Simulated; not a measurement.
Cell and atoms:

```cif
data_structure
_symmetry_space_group_name_H-M 'P 1'
_symmetry_Int_Tables_number 1
_cell_length_a 4.2653
_cell_length_b 4.2653
_cell_length_c 4.2145
_cell_angle_alpha 90.000
_cell_angle_beta 90.000
_cell_angle_gamma 90.000
_cell_volume 76.67
loop_
_atom_site_label
_atom_site_type_symbol
_atom_site_fract_x
_atom_site_fract_y
_atom_site_fract_z
_atom_site_occupancy
O1 O 0.00000 0.50000 0.00000 1
Co1 Co 0.00000 0.00000 0.00000 1
O2 O 0.00000 0.00000 0.50000 1
O3 O 0.50000 0.00000 0.00000 1
Co2 Co 0.00000 0.50000 0.50000 1
Co3 Co 0.50000 0.50000 0.00000 1
O4 O 0.50000 0.50000 0.50000 1
Co4 Co 0.50000 0.00000 0.50000 1
```

Question: Describe what this structure looks like.

Answer: Formula: CoO. Strictly the space group is I4/mmm (No. 139, within 0.01 Å). It is a distorted form of a face-centred cubic structure, space group Fm-3m (No. 225) within 0.25 Å: rock salt (NaCl type). Cell content: 4 Co, 4 O, that is 4 formula units. O is surrounded by six Co in an octahedral arrangement at 2.11 to 2.13 Å. Co bonds to six O in an octahedral arrangement at 2.11 to 2.13 Å. The bonds build a three-dimensional framework.

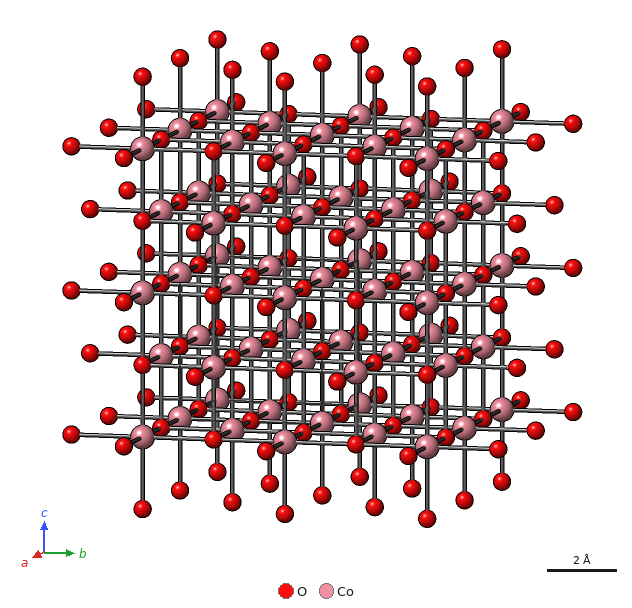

Structure drawing (ball-and-stick), viewed slightly off an axis. The solid frame is a single drawn cell (a repeat of the simulation cell) within a 2×2×2 block. Some atoms of the next cells are drawn as well.

The cell started as a structure as deposited in the Crystallography Open Database. Earlier steps of the study, as a rule a relaxation of our own, may have changed the cell and positions, so they can lie some per cent off the listed ones. It was run through an electronic-structure code as a DFT input.

At this level of theory the run's own cell isn't at rest (stretched, at -5 GPa), so its distances can differ from those at equilibrium, the more so the softer the solid.

The r2SCAN single point behind this (2 atoms in its input) needed 1.8 min on one thread of AMD EPYC 9R45 (Zen 5), with a peak memory of 1.8 GiB. Launch command: `dft run input.yaml --threads 1 --pin off --max-ram 2560MiB --backend cpu --events-out ev --progress --plain --runs-dir out`. The host was shared, and the program was a development build.
